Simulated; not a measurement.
# Sn on the Ga site in Ga₂O₃: how the atoms around it move

Sn on the Ga site in Ga₂O₃, a crystal with space group C2/m: charge state −1, in a supercell of 120 atoms. The atoms were relaxed with r²SCAN.

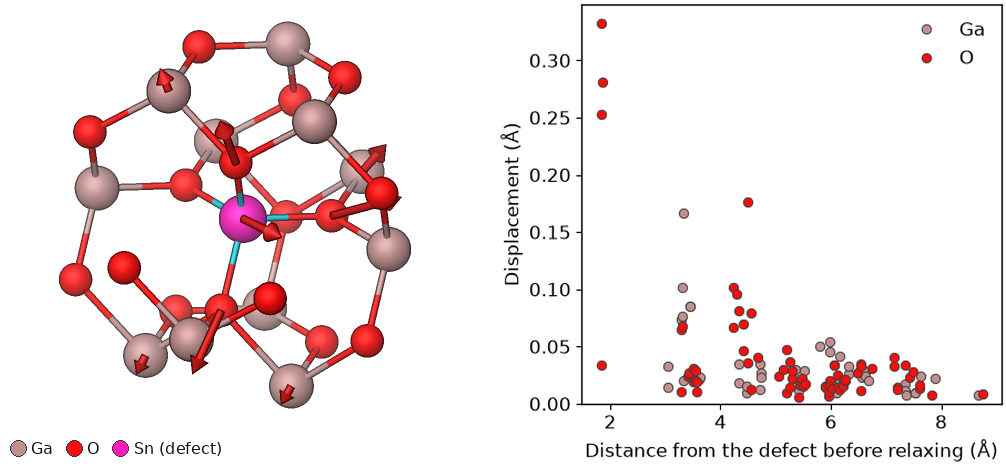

Left: the surroundings of the defect before relaxing, with arrows 5 times as long as the displacements. Right: how far each other atom moves.

The nearest neighbours of the Sn atom are four O. Their distance from it grows from 1.84 to 2.07 Å on average. Sn itself leaves the site's centre by 0.23 Å. The largest displacement of another atom is 0.33 Å; beyond 4.6 Å, half the shortest distance between a defect and its periodic image, no atom moves by more than 0.08 Å.

The run (relaxation of atoms, r2SCAN, Ga47SnO72, 120 atoms, charge -1, k-mesh 1×1×1, cutoff 500 eV) took 60 s on 1 × NVIDIA H100 80GB HBM3 with 6 threads of AMD EPYC 7R13 (Zen 3), shared host.
